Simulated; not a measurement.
# K3Li (I4/mmm): test of the smearing width from a Python script

How much does the smearing width move the energy of K3Li (I4/mmm)? Aim: a test of the smearing width, for K3Li (I4/mmm), run from a script.

Program: the Python package of the program. Level of theory: DFT PBEsol, plane waves, PAW. These are calculated values, not measurements.

### 1 The system

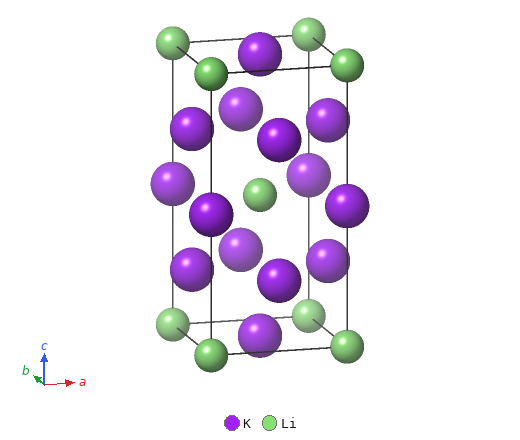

The structure that the script starts from, seen slightly off an axis (potassium purple, lithium green). The cell is the conventional one. Atoms on cell faces are repeated.

The script holds or builds the structure itself.

### 2 The script

The input, smear_k3li.py:

```python
# -*- coding: utf-8 -*-
"""Smearing width test for K3Li."""

import csv

import dft as az
from pymatgen.core import Lattice, Structure
from pymatgen.io.ase import AseAtomsAdaptor


def main():
    pmg_structure = Structure(
        Lattice([(-3.050687, 3.050687, 6.237136), (3.050687, -3.050687, 6.237136), (3.050687, 3.050687, -6.237136)]),
        ["K", "K", "K", "Li"],
        [
            (0.75, 0.25, 0.5),
            (0.25, 0.75, 0.5),
            (0.5, 0.5, 0.0),
            (0.0, 0.0, 0.0),
        ],
    )
    cell = az.Crystal.from_ase(AseAtomsAdaptor.get_atoms(pmg_structure))

    calculation = cell.calculation()
    calculation = calculation.functional("pbesol")
    calculation = calculation.basis(530, density_ratio=4).kpoints(6, shift=0.5)
    calculation = calculation.mixing("broyden", preconditioner="kerker_dos").scf(tolerance=1e-08, max_iterations=80)

    rows = []
    for value in [0.25, 0.15, 0.1, 0.05, 0.025]:
        rep = calculation.occupations("fermi_dirac", width=value).run(threads=1, backend="cpu").report
        rows.append((value, rep["free_energy_ev"] / len(rep["lattice"]["sites"]), rep["n_iterations"], rep["n_kpoints"]))

    with open("smear.csv", "w", newline="") as handle:
        writer = csv.writer(handle)
        writer.writerow(["width (eV)", "F/atom (eV)", "iterations", "k-points"])
        writer.writerows([round(v, 5) if isinstance(v, float) else v for v in row] for row in rows)

    # the last row is the reference
    for row in rows[:-1]:
        shift = 1000 * (row[1] - rows[-1][1])
        print(f"{row[0]}: {shift:+.2f} meV/atom" + ("  (within 1 meV)" if abs(shift) < 1 else ""))


if __name__ == "__main__":
    main()
```

### 3 Running it

The run is started by

```console
$ python smear_k3li.py
```

Standard output:

```text
0.25: -73.17 meV/atom
0.15: -26.86 meV/atom
0.1: -12.17 meV/atom
0.05: -2.77 meV/atom
```

Wall time 41 s (1 thread of Arm Neoverse V2, shared host); peak memory 0.65 GiB.

It wrote smear.csv:

```csv
width (eV),F/atom (eV),iterations,k-points
0.25,-1187.74132,8,28
0.15,-1187.69501,8,28
0.1,-1187.68033,8,28
0.05,-1187.67093,8,28
0.025,-1187.66816,8,28
```

### 4 The engine's runs

From the records of these 5 runs:

```tsv
run	width (eV)	energy from run 5 (meV/atom)	the same at zero width (meV/atom)	SCF cycles	CPU time (s)
1	0.25	-73.17	-2.01	8	8.6
2	0.15	-26.86	-1.64	8	7.8
3	0.1	-12.17	-1.20	8	7.7
4	0.05	-2.77	-0.29	8	7.6
5	0.025	0.00	0.00	8	7.6
```

Energies are free energies F = E - TS of the smeared occupations. 

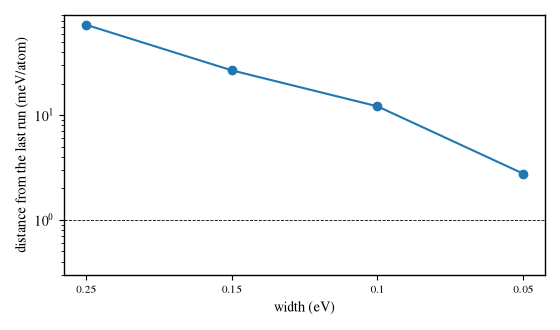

How far each run lies from the last one; the dashed line marks 1 meV/atom.

### 5 Results

| quantity | value |
| --- | --- |
| runs compared | 5 |
| last run but one, from the last | -2.77 meV/atom |
| within 5 meV/atom of the last run from | 0.05 |

Going from 0.025 to 0.25 eV changes F by -73.2 meV an atom. With this scheme F falls roughly as the square of the width; the report's estimate for zero width (energy_sigma0_ev) moves by only -2.0 meV. What to keep in mind:
- The smearing is wide enough that free energy and stress hold a thermal part of the electrons.
- The narrowest width needs the finest mesh, so the last row is no converged reference.
- This cell is a computed structure, which may not be the phase found in nature.
